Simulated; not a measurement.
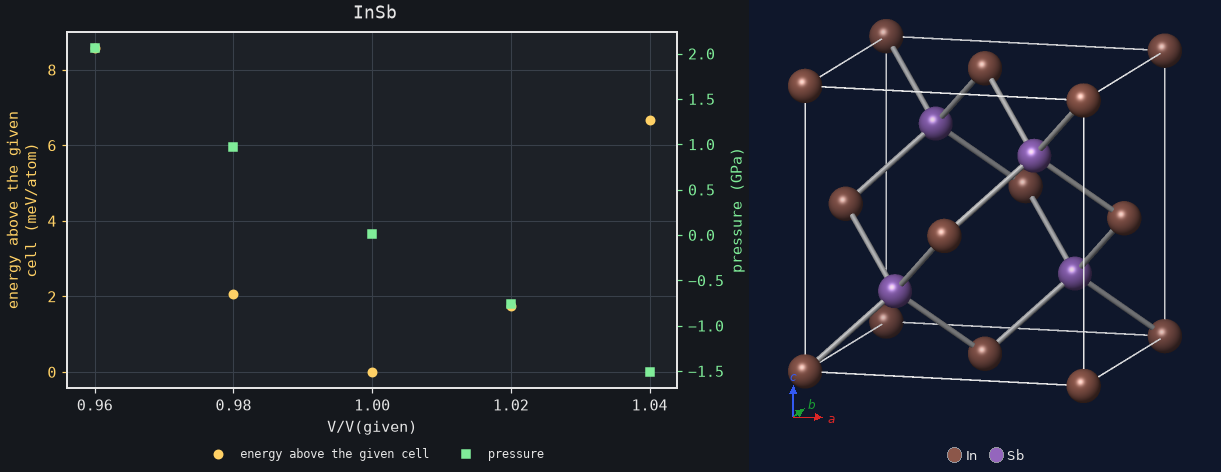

The plot gives the computed energy above the given cell and pressure against V/V(given) for InSb, space group F-43m (No. 216). The conventional cell is drawn beside the plot.

Cell as given: a = 4.615 Å, b = 4.615 Å, c = 4.615 Å, α = 60.00°, β = 60.00°, γ = 60.00°; 2 atoms.

Method: plane-wave density functional theory, PAW datasets, Gaussian smearing 0.05 eV: equation of state, the given zero-pressure cell scaled in volume with shape and atoms relaxed. Level: r2SCAN with D3(BJ)-ATM, no spin polarisation. The state reached is without moments.

exact exchange fraction 0; fraction rule fixed; exchange screening 0 1/Å; wave cutoff 500 eV; k mesh 6×6×6.

V(given) is 34.74 Å³/atom.

**At which V/V(given) is the energy above the given cell least?**

The lowest computed point is at V/V(given) 1.00 (0.00 meV/atom).

**Read off the course of the pressure.**

It falls from 2.06 GPa at V/V(given) 0.96 to −1.51 GPa at 1.04, and changes sign near 1.00.

Limits of the calculation: a gap on the mesh alone may be smaller or close between its points; no spin-orbit coupling, which matters for these elements.

The computed values:

```tsv
V/V(given)	energy above the given cell (meV/atom)	pressure (GPa)
0.96	8.57	2.06
0.98	2.05	0.97
1.00	0.00	0.01
1.02	1.74	-0.76
1.04	6.66	-1.51
```

Time and hardware: 5 of the runs behind this (inputs of 2 atoms) took 1.7 to 1.8 s of wall time each (median 1.7 s), on 4 threads of Arm Neoverse V1. Launch command: `dft run input.yaml --threads 4 --pin off --max-ram 8192MiB --backend cpu --events-out ev --progress --plain --runs-dir out`. The hosts were shared, so the times are rough. The program was a development build.
